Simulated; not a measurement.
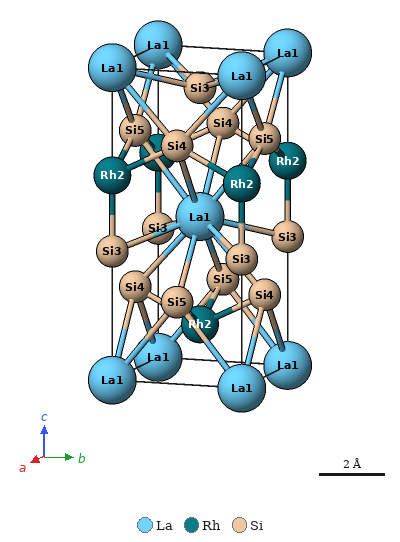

*The structure (ball-and-stick view of the cell 2 times as large as that of the calculation, set on its symmetry axes, seen slightly off an axis; atoms are numbered from 1 in the order of the input).*

## Single-point calculation, with input and output: LaRhSi₃

LaRhSi₃ (I4mm, 5 atoms in the cell), computed with DFT r2SCAN, scalar-relativistic, plane waves, PAW, no spin polarisation.

The structure derives from a Materials Project entry. Figures and captions count atoms from 1; the log counts them from 0 in places.

**Input**
```yaml
crystal:
  lattice:
    - [-2.1348677852, 2.1348677852, 4.9346315277]
    - [2.1348677852, -2.1348677852, 4.9346315277]
    - [2.1348677852, 2.1348677852, -4.9346315277]
  atoms:
    - { symbol: La, position: [0.99949889, 0.99949889, 0.0] }
    - { symbol: Rh, position: [0.65453058, 0.65453058, 0.0] }
    - { symbol: Si, position: [0.41193168, 0.41193168, 0.0] }
    - { symbol: Si, position: [0.26201892, 0.76201892, 0.5] }
    - { symbol: Si, position: [0.76201892, 0.26201892, 0.5] }
basis:
  ecutwfc: 500
  ecutrho_ratio: 4
kpoints:
  mp_grid: { grid: [10, 10, 10] }
hamiltonian:
  xc: r2scan
scf:
  occupations: { method: gaussian, width: 0.05 }
output:
  forces: true
  stress: true
  eigenvalues: true
```

Run on 8 threads of Intel Xeon @ 2.50GHz (Skylake/Cascade Lake), 189 GiB of memory available, shared host.

Launch command:
```bash
dft run input.yaml --threads 8 --pin off --max-ram 15360MiB --backend cpu --events-out ev --progress --plain --runs-dir out
```

**The program's output**
```
Engine: dft, x86_64-unknown-linux-gnu
Pseudopotentials: kind: paw
Pseudopotential: La, paw, valence charge 11, recommended cutoff 500 eV (meta_gga), La.paw
Pseudopotential: Rh, paw, valence charge 17, recommended cutoff 500 eV (meta_gga), Rh.paw
Pseudopotential: Si, paw, valence charge 4, recommended cutoff 500 eV (meta_gga), Si.paw
Functional definition: r2SCAN
  parameter k0 = 0.174
  parameter k1 = 0.065
  parameter a1 = 4.9479
  exchange = r2scan_x(k0 = k0, k1 = k1, a1 = a1)
  correlation = r2scan_c
Crystal: 5 atoms, lattice volume = 89.961 Å³
Basis set: ecut = 500 eV, 2273 PW (Γ), exchange–correlation on 180×180×180 points (64 copies of the dense FFT grid, shifted against one another)
Bands: 25, of which v1, the nominal top of the filled ones, is band 20 counted from 1 (19 counted from 0)
Symmetry: 8 space group operations
Space group: I4mm (ITA 107), of the structure as read, at distance tolerance 4.5e-5 Å
k-points: 102 of 1000 (time reversal used)
Non-local potential: La, projectors of the file, l = 0: 3, l = 1: 2, l = 2: 2, l = 3: 3
Non-local potential: Rh, projectors of the file, l = 0: 3, l = 1: 2, l = 2: 2, l = 3: 1
Non-local potential: Si, projectors of the file, l = 0: 2, l = 1: 2, l = 2: 2
PAW form: soft (Blöchl's): semilocal exchange-correlation on the pseudo side does not see the compensation charge
PAW frozen core: La, regenerated for the run's functional (the file was generated under x = pbe(κ = 0.804, μ = 0.2195149727645171), c = pbe(β = 0.06672455060314922))
PAW frozen core: Rh, regenerated for the run's functional (the file was generated under x = pbe(κ = 0.804, μ = 0.2195149727645171), c = pbe(β = 0.06672455060314922))
PAW frozen core: Si, regenerated for the run's functional (the file was generated under x = pbe(κ = 0.804, μ = 0.2195149727645171), c = pbe(β = 0.06672455060314922))
PAW one-centre angular grid: La, 974 points (default); XC on 160 Gauss nodes
PAW one-centre angular grid: Rh, 590 points (default); XC on 160 Gauss nodes
PAW one-centre angular grid: Si, 302 points (default); XC on 160 Gauss nodes
Initial density: superposition of atomic densities (neutral atoms: chi_scale 0, normalization atom), corrected by the library's trained network
Initial wavefunctions: pseudopotential atomic-orbital guess
Functional: x = r2scan, c = r2scan; τ floored in thin density (d = 2e-4 eV/Å³)
SCF iter   1: F=—  HF=-14601.392812 eV  |F-HF|=—  |Δ(HF+E_count)|=         —  Δρ=9.16e-3  dr2=1.46e-1  dr2_τ=4.09e-2  ethr=1.77e-3  ⟨swp⟩=6.0  Hψ=12287  notcnv=0
preconditioner: auto → Kerker (q_TF=auto, 2.384 Å⁻¹)  [metal: Δε(μ)=0.028 eV  Ē_g=9.091 eV  σ=0.050 eV  W_gap=0.31  n_scr=14 (ndim 8)  ℏωp=21.4 eV  f_vac=0.000  D(μ)=1.89/eV (n_scr^D=10)]
SCF iter   2: F=—  HF=-14601.473280 eV  |F-HF|=—  |Δ(HF+E_count)|=   8.05e-2  Δρ=5.77e-3  dr2=3.03e-2  dr2_τ=4.21e-3  ethr=3.65e-4  ⟨swp⟩=3.6  Hψ=5699  notcnv=0  defer=77
SCF iter   3: F=—  HF=-14601.471317 eV  |F-HF|=—  |Δ(HF+E_count)|=   1.96e-3  Δρ=2.63e-3  dr2=1.17e-2  dr2_τ=1.98e-4  ethr=7.56e-5  ⟨swp⟩=3.9  Hψ=4956  notcnv=0  defer=77
SCF iter   4: F=—  HF=-14601.470468 eV  |F-HF|=—  |Δ(HF+E_count)|=   8.49e-4  Δρ=6.93e-4  dr2=4.57e-4  dr2_τ=2.30e-5  ethr=2.92e-5  ⟨swp⟩=3.2  Hψ=4679  notcnv=0  defer=77
SCF iter   5: F=—  HF=-14601.470578 eV  |F-HF|=—  |Δ(HF+E_count)|=   1.11e-4  Δρ=2.22e-4  dr2=9.61e-5  dr2_τ=2.32e-6  ethr=1.14e-6  ⟨swp⟩=2.1  Hψ=4539  notcnv=0  defer=78
SCF iter   6: F=—  HF=-14601.470573 eV  |F-HF|=—  |Δ(HF+E_count)|=   5.02e-6  Δρ=5.87e-5  dr2=4.30e-6  dr2_τ=1.76e-7  ethr=2.40e-7  ⟨swp⟩=2.0  Hψ=4090  notcnv=0  defer=77
SCF iter   7: F=—  HF=-14601.470574 eV  |F-HF|=—  |Δ(HF+E_count)|=   9.73e-7  Δρ=1.87e-5  dr2=6.33e-7  dr2_τ=1.47e-8  ethr=1.08e-8  ⟨swp⟩=2.1  Hψ=3957  notcnv=0  defer=77
SCF iter   8: F=-14601.470574 eV  HF=-14601.470574 eV  |F-HF|=2.81e-8  |Δ(HF+E_count)|=   2.70e-8  Δρ=5.22e-6  dr2=6.00e-8  dr2_τ=5.95e-10  ethr=2.50e-10  ⟨swp⟩=10.5  Hψ=12325  notcnv=0
SCF 1 converged in 8 iterations: F = -14601.470574 eV  dr2 = 6.00e-8
  greatest PAW one-centre occupation: 1.000 electrons in one spin orbital (limit 2), on the Rh atom at site 1 (counted from 0), in its partial waves of l = 1
SCF converged after 8 iterations
Free energy (F): -14601.470574 eV
Harris-Foulkes:  -14601.470574 eV  (|F-HF|=2.81e-8)
Internal energy: -14601.468301 eV  (E = F + TS)
E sigma→0 (E₀):  -14601.469438 eV
Entropy (-TS):   -0.002273 eV (-0.455 meV/atom)
Fermi energy:    13.025435 eV
--- Per-component energies (eV) ---
  E_band       = -207.626192
  E_kinetic    = 893.130124
  E_local      = -3068.355263  (includes V_loc(G=0)·N_el)
  E_nonlocal   = 521.095185
  E_hartree    = 1193.136006
  E_xc         = -507.874510
  E_vxc        = -631.307785  (∫ρ·V_xc dr)
  E_paw        = -10599.886350  (= ΣΔE_a)
  E_vpaw       = -344.724722  (= ΣTr[D̂ρ^β])
  E_aug_tail   = 0.000685  (compensation charges beyond the density's cutoff)
  E_vtau       = 36.265086  (kinetic-family band-sum trace: ∫τ·v_τ [+ j·A + Jᵃ·Aᵃ] dr)
  E_ewald      = -3032.183432
  E_core_change = -0.530746  (= ΣΔE_core)
  E_smearing   = -0.002273  (= −TS)
  E_closure    = -0.000000  (closes the sum)
  Σ components = -14601.470574   (vs F -14601.470574, Δ=0.00e0)
--- Forces (eV/Å), atoms counted from 1 ---
  atom   1  La     0.00000000     0.00000000     0.01658823
  atom   2  Rh    -0.00000000     0.00000000    -0.00233904
  atom   3  Si     0.00000000    -0.00000000    -0.03885604
  atom   4  Si    -0.00000000     0.00000000     0.01230762
  atom   5  Si     0.00000000    -0.00000000     0.01230762
  max |Σ_I F_I| component: 8.38e-6 eV/Å
--- Stress (GPa, compression-positive) ---
        0.131954       0.000000       0.000000
        0.000000       0.131954      -0.000000
        0.000000       0.000000      -0.029032
  P = ⅓ Tr σ = 0.0783 GPa (0.783 kbar)
--- Band table (eV; the first three rows and the last of 102) ---
  k-point 0: bands = ["-67.9945", "-35.1294", "-35.1294", "-35.1064", "-20.5327", "-4.0859", "-3.8187", "-3.8187", "0.8058", "6.2060", "6.3880", "7.7246", "7.7246", "9.2324", "9.6220", "9.8487", "10.3265", "11.1897", "11.1897", "13.2362", "13.2362", "14.3378", "14.6166", "15.4170", "15.5834"]
  k-point 1: bands = ["-67.9945", "-35.1296", "-35.1296", "-35.1063", "-20.5291", "-4.0778", "-3.8678", "-3.8474", "1.0081", "5.9607", "6.1923", "7.5490", "7.9362", "9.4574", "9.7562", "9.9927", "10.1812", "11.3393", "11.4223", "12.2707", "12.9330", "14.4801", "14.9581", "15.5294", "15.5484"]
  k-point 2: bands = ["-67.9944", "-35.1302", "-35.1302", "-35.1062", "-20.5197", "-4.0640", "-3.9666", "-3.9215", "1.5494", "5.2535", "6.0213", "7.5090", "8.3014", "9.2805", "9.5742", "10.0446", "10.4470", "10.9726", "11.6065", "11.9430", "12.9812", "14.7712", "15.3870", "15.4824", "15.4976"]
  k-point 101: bands = ["-67.9945", "-35.1294", "-35.1294", "-35.1065", "-20.5300", "-4.2762", "-3.8258", "-3.8258", "1.7362", "4.8975", "6.0723", "8.1648", "8.1648", "8.3784", "9.9166", "10.3941", "10.3941", "10.6410", "12.8536", "13.8924", "13.8924", "14.6388", "14.8494", "15.2370", "15.4322"]
```

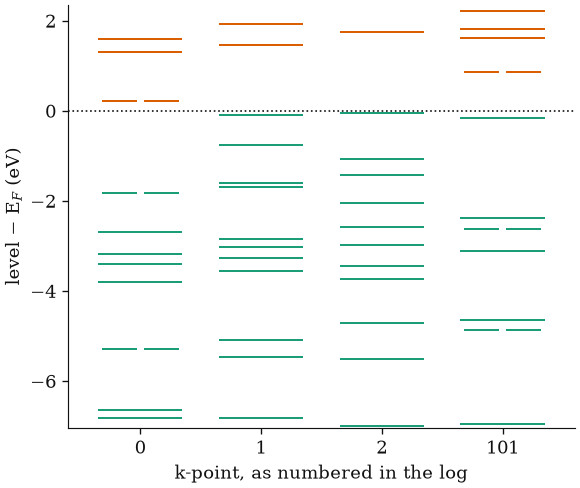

*Kohn–Sham levels near the Fermi level (dotted) at the few k-points that the log prints; levels within 0.02 eV of each other stand side by side.*

The system is metallic on the full mesh.

**Results in brief**

```tsv
quantity	value
outcome	converged
space group (tolerance 0.01 Å)	I4mm (107)
electrons treated	40
free energy	−14601.4706 eV
Fermi energy	13.025 eV
gap on the k-point mesh	none (metallic)
pressure	0.08 GPa
largest force (length of the vector)	0.039 eV/Å
wall time	13 s (CPU time 92 s)
peak memory	0.92 GiB
```
